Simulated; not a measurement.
# The crystal structure of MgIn₂S₄

MgIn₂S₄ (space group Fd3̄m, No. 227), a = 10.758 Å. Cell and atoms were relaxed with PBEsol.

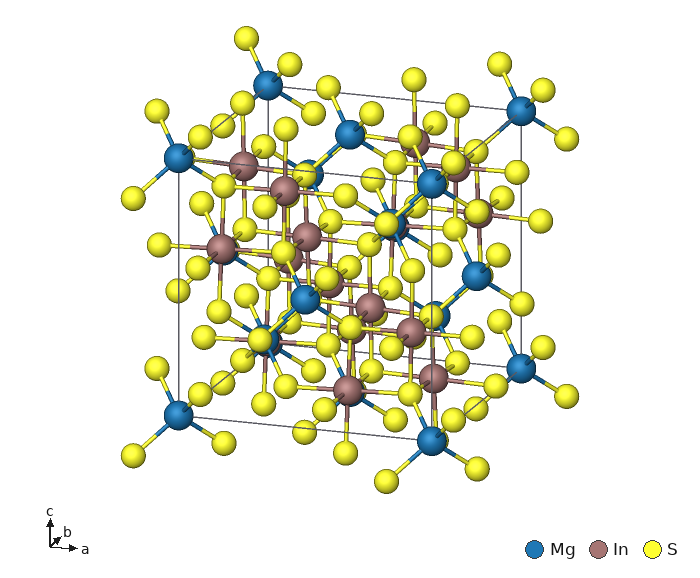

The frame is the conventional cell. Atoms beyond the cell are drawn where they complete the neighbours of those inside.

Each Mg has four S neighbours, 2.47 Å away, at the corners of a regular tetrahedron. Each In has six S neighbours, 2.61 Å away, at the corners of an octahedron. No two MgS₄ tetrahedra have an atom in common. The InS₆ octahedra share edges with one another. Each S is bound to three In and one Mg. Taken together, the bonds run through the whole crystal in three dimensions.

With 8 formula units in a cell of 1245.1 Å³ the density is 4.08 g/cm³.

Measured cost: 17 s on 4 threads of Arm Neoverse V1, shared host (cell relaxation, PBEsol, MgIn2S4, 14 atoms, k-mesh 5×5×5, cutoff 420 eV).
